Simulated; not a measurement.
**Geometry relaxation, with input and output: C₂H₂SSi**

C₂H₂SSi, computed with RKS PBE-D4/def2-SVP.

Figures and captions count atoms from 1; the log counts them from 0 in places.

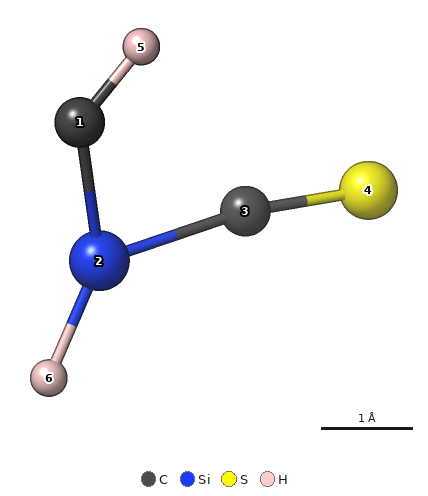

**Figure 1.** The input geometry (ball-and-stick view, seen at a tilt; atoms are numbered from 1 in the order of the input). Bond lengths as drawn: C–H 1.08 Å, C–S 1.53 Å, C–Si 1.77 to 1.83 Å and H–Si 1.42 Å.

### Input
```yaml
crystal:
  periodic: [false, false, false]
  atoms:
    - {symbol: C, position_ang: [-0.509539, 0.987960, -0.194614]}
    - {symbol: Si, position_ang: [-0.749575, -0.227603, 1.072647]}
    - {symbol: C, position_ang: [0.565754, -1.278628, 0.362994]}
    - {symbol: S, position_ang: [1.614384, -2.319761, -0.038610]}
    - {symbol: H, position_ang: [0.203424, 0.951656, -1.010340]}
    - {symbol: H, position_ang: [-1.404710, -0.387110, 2.322349]}
basis:
  gaussian: {orbitals: def2-SVP}
hamiltonian: {xc: pbe, dispersion: d4}
relax: {f_tol: 0.03, max_steps: 250}
```

Machine: 2 threads of Arm Neoverse V1, 23 GiB of memory available, shared host.

Launched with:
```bash
dft run in.yaml --threads 2 --pin off --events-out ev --progress --plain --max-ram 4352MiB
```

### What the program printed
```
Functional definition: PBE
  name "PBE"
  cite "Perdew, Burke & Ernzerhof, Phys. Rev. Lett. 77, 3865 (1996) doi:10.1103/PhysRevLett.77.3865"
  parent pbe
  parameter kappa = 0.804
  parameter beta = 0.06672455060314922
  exchange = pbe_x(kappa = kappa, mu = beta*pi^2/3)
  correlation = pbe_c(beta = beta)
833 factors; their error is unknown
mean field evaluation 1: about -20765.1649 eV, gradient 9.7e1 eV
mean field evaluation 2: about -20546.1871 eV, gradient 1.9e2 eV
mean field evaluation 4: about -20730.9441 eV, gradient 1.2e2 eV
mean field evaluation 8: about -20794.4427 eV, gradient 1.6e1 eV
mean field evaluation 16: about -20795.2086 eV, gradient 2.4e-5 eV
mean field -20795.20858265 eV, -764.2098199138 hartree, gradient 7.3e-6 eV, S^2 0.000000; 1 other end points of the search recorded, 0 dependent functions left out
the calculation of the forces begins
reference -20795.20860920 eV, -764.2098208896 hartree; 22, 22 occupied and 52, 52 virtual orbitals, 833 factors
relax step   1: F+E_penalty+E_count = -20795.37214944 eV  Δ(F+E_penalty+E_count) = +0.000e0 eV  max|allowed force component| = 3.540e0 eV/Å  Δτ_max = 0.0000 Å  (71 SCF iters, accepted)
these checks for a lower state are left out or cut short: starts, cluster_reference, orbital_swaps, neighbouring_geometries, increment
833 factors; their error is unknown
mean field evaluation 32: about -20795.4511 eV, gradient 1.1e-5 eV
mean field -20795.45113943 eV, -764.2187337110 hartree, gradient 1.1e-5 eV, S^2 0.000000; 0 other end points of the search recorded, 0 dependent functions left out
the calculation of the forces begins
reference -20795.45116611 eV, -764.2187346916 hartree; 22, 22 occupied and 52, 52 virtual orbitals, 833 factors
relax step   2: F+E_penalty+E_count = -20795.61426725 eV  Δ(F+E_penalty+E_count) = -2.421e-1 eV  max|allowed force component| = 1.558e0 eV/Å  Δτ_max = 0.1635 Å  (36 SCF iters, accepted)
these checks for a lower state are left out or cut short: starts, cluster_reference, orbital_swaps, neighbouring_geometries, increment
833 factors; their error is unknown
mean field -20795.57744167 eV, -764.2233752326 hartree, gradient 9.2e-6 eV, S^2 0.000000; 0 other end points of the search recorded, 0 dependent functions left out
the calculation of the forces begins
reference -20795.57746808 eV, -764.2233762033 hartree; 22, 22 occupied and 52, 52 virtual orbitals, 833 factors
relax step   3: F+E_penalty+E_count = -20795.74049273 eV  Δ(F+E_penalty+E_count) = -1.262e-1 eV  max|allowed force component| = 8.777e-1 eV/Å  Δτ_max = 0.1129 Å  (32 SCF iters, accepted)
these checks for a lower state are left out or cut short: starts, cluster_reference, orbital_swaps, neighbouring_geometries, increment
833 factors; their error is unknown
mean field -20795.68170625 eV, -764.2272068853 hartree, gradient 1.2e-5 eV, S^2 0.000000; 0 other end points of the search recorded, 0 dependent functions left out
the calculation of the forces begins
reference -20795.68173237 eV, -764.2272078454 hartree; 22, 22 occupied and 52, 52 virtual orbitals, 833 factors
relax step   4: F+E_penalty+E_count = -20795.84557974 eV  Δ(F+E_penalty+E_count) = -1.051e-1 eV  max|allowed force component| = 4.341e-1 eV/Å  Δτ_max = 0.1338 Å  (36 SCF iters, accepted)
these checks for a lower state are left out or cut short: starts, cluster_reference, orbital_swaps, neighbouring_geometries, increment
833 factors; their error is unknown
mean field -20795.68919901 eV, -764.2274822391 hartree, gradient 1.2e-5 eV, S^2 0.000000; 0 other end points of the search recorded, 0 dependent functions left out
the calculation of the forces begins
reference -20795.68922503 eV, -764.2274831955 hartree; 22, 22 occupied and 52, 52 virtual orbitals, 833 factors
relax step   5: F+E_penalty+E_count = -20795.85264543 eV  Δ(F+E_penalty+E_count) = -7.066e-3 eV  max|allowed force component| = 3.066e-1 eV/Å  Δτ_max = 0.0177 Å  (32 SCF iters, accepted)
these checks for a lower state are left out or cut short: starts, cluster_reference, orbital_swaps, neighbouring_geometries, increment
833 factors; their error is unknown
mean field -20795.70712712 eV, -764.2281410852 hartree, gradient 1.2e-5 eV, S^2 0.000000; 0 other end points of the search recorded, 0 dependent functions left out
the calculation of the forces begins
reference -20795.70715325 eV, -764.2281420454 hartree; 22, 22 occupied and 52, 52 virtual orbitals, 833 factors
relax step   6: F+E_penalty+E_count = -20795.86827466 eV  Δ(F+E_penalty+E_count) = -1.563e-2 eV  max|allowed force component| = 8.377e-2 eV/Å  Δτ_max = 0.1033 Å  (32 SCF iters, accepted)
these checks for a lower state are left out or cut short: starts, cluster_reference, orbital_swaps, neighbouring_geometries, increment
833 factors; their error is unknown
mean field evaluation 64: about -20795.7695 eV, gradient 1.1e-2 eV
mean field -20795.70969539 eV, -764.2282354672 hartree, gradient 1.1e-5 eV, S^2 0.000000; 0 other end points of the search recorded, 0 dependent functions left out
the calculation of the forces begins
reference -20795.70972161 eV, -764.2282364310 hartree; 22, 22 occupied and 52, 52 virtual orbitals, 833 factors
relax step   7: F+E_penalty+E_count = -20795.87004490 eV  Δ(F+E_penalty+E_count) = -1.770e-3 eV  max|allowed force component| = 7.854e-2 eV/Å  Δτ_max = 0.0483 Å  (32 SCF iters, accepted)
these checks for a lower state are left out or cut short: starts, cluster_reference, orbital_swaps, neighbouring_geometries, increment
833 factors; their error is unknown
mean field -20795.71029234 eV, -764.2282574049 hartree, gradient 9.9e-6 eV, S^2 0.000000; 0 other end points of the search recorded, 0 dependent functions left out
the calculation of the forces begins
reference -20795.71031860 eV, -764.2282583699 hartree; 22, 22 occupied and 52, 52 virtual orbitals, 833 factors
relax step   8: F+E_penalty+E_count = -20795.87074410 eV  Δ(F+E_penalty+E_count) = -6.992e-4 eV  max|allowed force component| = 2.716e-2 eV/Å  Δτ_max = 0.0118 Å  (31 SCF iters, accepted)
```

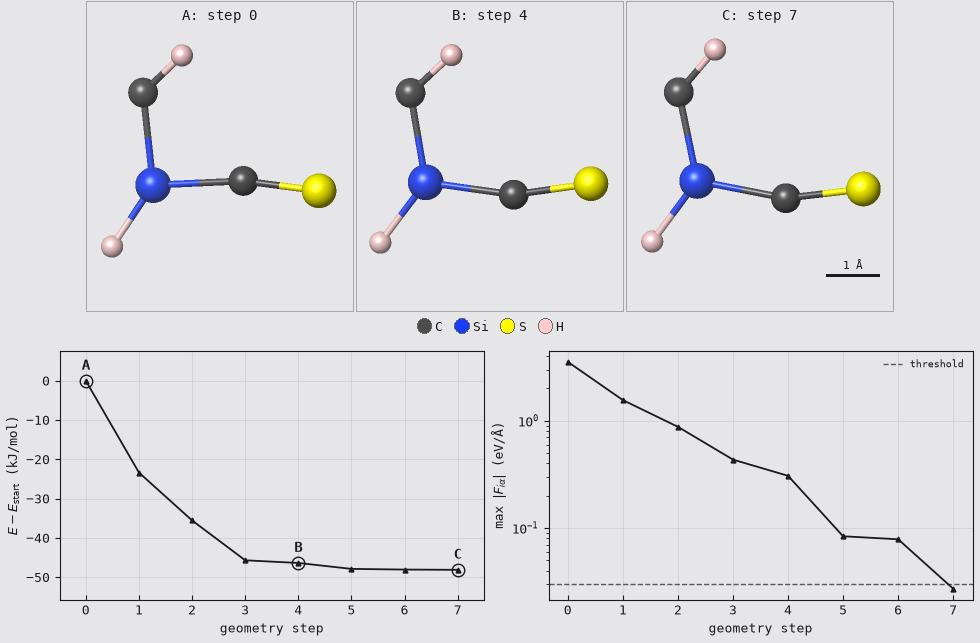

**Figure 2.** Frames of the relaxation (ball-and-stick view, seen at a tilt) above the curves, on which the letters mark them (the first geometry is step 0 here and step 1 in the log).

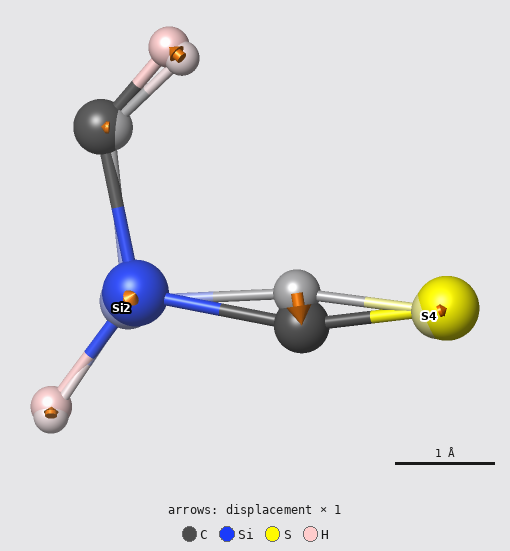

**Figure 3.** Start (faint) and end (solid) with the displacements as orange arrows, at true length (ball-and-stick view, seen at a tilt). The two geometries are laid on each other by the best rigid fit. The atom that moves furthest after the best rigid fit is C3 (0.33 Å). Largest moves by element: C 0.33 Å, H 0.18 Å, Si 0.16 Å, S 0.09 Å. Among the contacts that change: Si2–H6 1.420 → 1.485 Å, C1–Si2 1.772 → 1.717 Å, Si2–C3 1.827 → 1.793 Å, C3–S4 1.531 → 1.565 Å. Among the angles that change: C1–Si2–C3 91.1° → 110.9°, C1–Si2–H6 140.2° → 130.5°, C3–Si2–H6 127.5° → 118.6°. Over 7 geometry steps the energy falls by 48.1 kJ/mol. The largest force component goes from 3.5 to 0.027 eV/Å. (Atoms are counted from 1 in the order of the input.)

```
833 factors; their error is unknown
mean field -20795.71029234 eV, -764.2282574049 hartree, gradient 9.7e-6 eV, S^2 0.000000; 2 other end points of the search recorded, 0 dependent functions left out
the calculation of the forces begins
reference -20795.71031860 eV, -764.2282583699 hartree; 22, 22 occupied and 52, 52 virtual orbitals, 833 factors
Total energy: -20795.87077036 eV, -764.2341548632 hartree
Atom 0 at    -0.553192     1.050818    -0.163656 Å, force     0.011108     0.013119    -0.027162 eV/Å
Atom 1 at    -0.607032    -0.203868     1.006786 Å, force     0.002335    -0.017775     0.013348 eV/Å
Atom 2 at     0.559421    -1.504894     0.603699 Å, force    -0.002579     0.001831     0.001873 eV/Å
Atom 3 at     1.661489    -2.360583    -0.104458 Å, force     0.003740    -0.003112    -0.002483 eV/Å
Atom 4 at     0.094794     1.092475    -1.058824 Å, force    -0.007143     0.006649     0.004162 eV/Å
Atom 5 at    -1.435743    -0.347435     2.230878 Å, force    -0.007460    -0.000711     0.010262 eV/Å
Dipole moment:     0.183155    -0.368474     0.080309 e Å
```

### Trajectory as extended XYZ (Å, eV, eV/Å), 8 frames, from step=1 to step=8
```
6
Properties=species:S:1:pos:R:3:forces:R:3 step=1 energy=-20795.37215
C    -0.5095    0.9880   -0.1946   -0.7965  -0.6480   1.8055
Si   -0.7496   -0.2276    1.0726    2.5090   0.2365  -3.5402
C     0.5658   -1.2786    0.3630   -2.9362   1.6416   2.3303
S     1.6144   -2.3198   -0.0386    1.6101  -1.1111  -1.0776
H     0.2034    0.9517   -1.0103    0.3841  -0.0809  -0.6807
H    -1.4047   -0.3871    2.3223   -0.7706  -0.0381   1.1627
6
Properties=species:S:1:pos:R:3:forces:R:3 step=2 energy=-20795.61427
C    -0.4094    1.0648   -0.0908   -0.0145  -0.6154  -0.5381
Si   -0.7131   -0.2320    1.0463    1.0270   0.2700  -1.5578
C     0.5679   -1.3086    0.4263   -1.2901   0.2434   1.1787
S     1.6420   -2.3219   -0.0576    0.6450  -0.2230  -0.5694
H     0.0954    0.9170   -1.1052   -0.2582   0.2483   1.0478
H    -1.4632   -0.3927    2.2953   -0.1093   0.0767   0.4389
6
Properties=species:S:1:pos:R:3:forces:R:3 step=3 energy=-20795.74049
C    -0.5095    1.0373   -0.1351    0.6215  -0.1400  -0.7970
Si   -0.7205   -0.2510    1.0066    0.0536   0.3580  -0.1703
C     0.5410   -1.3458    0.4573    0.0666  -0.6434   0.4429
S     1.6551   -2.3071   -0.0911   -0.0563   0.2851  -0.1757
H     0.1812    0.9410   -1.0455   -0.7353   0.1401   0.8777
H    -1.4276   -0.3479    2.3222    0.0500   0.0001  -0.1777
6
Properties=species:S:1:pos:R:3:forces:R:3 step=4 energy=-20795.84558
C    -0.5173    1.0115   -0.1702   -0.0690  -0.0384   0.1145
Si   -0.6424   -0.2060    1.0441   -0.2416   0.4341  -0.0474
C     0.5332   -1.4243    0.5653    0.3174  -0.4226  -0.0516
S     1.6400   -2.2605   -0.1605    0.0607  -0.0590  -0.0291
H     0.1688    0.9540   -1.0369   -0.0325   0.0482   0.0046
H    -1.4627   -0.3481    2.2726   -0.0349   0.0377   0.0090
6
Properties=species:S:1:pos:R:3:forces:R:3 step=5 energy=-20795.85264
C    -0.5307    1.0213   -0.1643   -0.0060   0.0754  -0.0615
Si   -0.6351   -0.2033    1.0363   -0.2355   0.2071   0.1397
C     0.5404   -1.4380    0.5686    0.2136  -0.3066  -0.0152
S     1.6465   -2.2683   -0.1640    0.0478  -0.0515  -0.0185
H     0.1625    0.9504   -1.0239   -0.0208   0.0854  -0.0472
H    -1.4638   -0.3356    2.2617    0.0009  -0.0097   0.0026
6
Properties=species:S:1:pos:R:3:forces:R:3 step=6 energy=-20795.86828
C    -0.5629    1.0446   -0.1714    0.0501  -0.0333   0.0324
Si   -0.6079   -0.1980    1.0202   -0.0565   0.0734  -0.0147
C     0.5568   -1.4874    0.5965    0.0838  -0.0743  -0.0266
S     1.6561   -2.3348   -0.1293   -0.0424   0.0222   0.0361
H     0.1244    1.0451   -1.0394   -0.0381   0.0285  -0.0249
H    -1.4468   -0.3430    2.2378    0.0031  -0.0165  -0.0022
6
Properties=species:S:1:pos:R:3:forces:R:3 step=7 energy=-20795.87004
C    -0.5577    1.0604   -0.1630    0.0665  -0.0624  -0.0485
Si   -0.6033   -0.2001    1.0090   -0.0221   0.0373  -0.0233
C     0.5589   -1.5035    0.6030    0.0565  -0.0369  -0.0375
S     1.6616   -2.3601   -0.1065   -0.0535   0.0390   0.0343
H     0.0978    1.0811   -1.0578   -0.0575   0.0176   0.0785
H    -1.4376   -0.3513    2.2298    0.0100   0.0054  -0.0035
6
Properties=species:S:1:pos:R:3:forces:R:3 step=8 energy=-20795.87074
C    -0.5532    1.0508   -0.1637    0.0111   0.0131  -0.0272
Si   -0.6070   -0.2039    1.0068    0.0023  -0.0178   0.0133
C     0.5594   -1.5049    0.6037   -0.0026   0.0018   0.0019
S     1.6615   -2.3606   -0.1045    0.0037  -0.0031  -0.0025
H     0.0948    1.0925   -1.0588   -0.0071   0.0066   0.0042
H    -1.4357   -0.3474    2.2309   -0.0075  -0.0007   0.0103
```

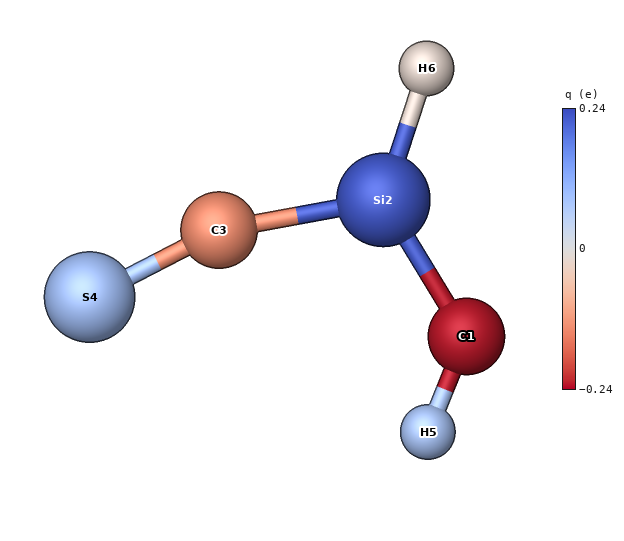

**Figure 4.** Mulliken charges, as the colour of each atom (ball-and-stick view, seen on its broad side; atoms are numbered from 1 in the order of the input). By element: C −0.23 to −0.13, Si +0.22, S +0.08 and H −0.02 to +0.07 e.

### Results in brief

- outcome: converged
- total energy: −20795.8708 eV
- mean-field energy: −20795.7103 eV
- dispersion energy: −0.1605 eV
- SCF solution under orbital rotations: stable
- largest force (length of the vector) at the end: 0.032 eV/Å
- dipole moment: 2.01 D
- wall time: 10 s (CPU time 19 s)
- peak memory: 0.14 GiB
